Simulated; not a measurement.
# Electron bands of HfS₂

HfS₂ (space group P3̄m1, No. 164), with a = 3.610 Å and c = 5.765 Å. These bands were computed with PBE (a plane-wave cutoff of 420 eV and 12 × 12 × 4 k-points). Dots are the computed points. Zero is the top of the valence band.

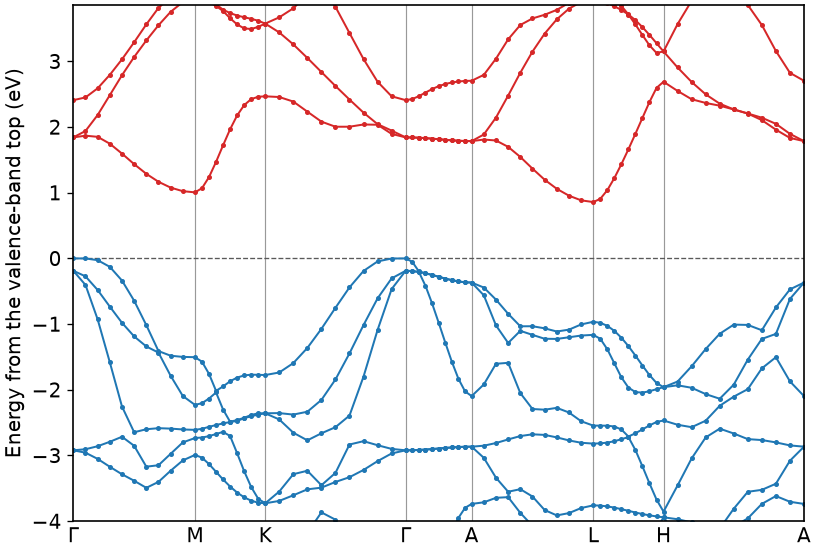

**Where on the path does the valence band peak?** At Γ.

**Where does the lowest empty state lie?** At L.

**Is the gap on this path direct, and how large is it?** Indirect, 0.86 eV; the smallest vertical gap is 1.82 eV.

Spin–orbit coupling is left out; with Hf in the crystal it would split and shift some of these bands, gaps included.

Cost of the run (SCF and bands, PBE, HfS2, 3 atoms, k-mesh 12×12×4, cutoff 420 eV): 12 s of wall time on 1 × NVIDIA H100 80GB HBM3 (shared by up to 6 runs) with 3 threads of AMD EPYC 7R13 (Zen 3), shared host.
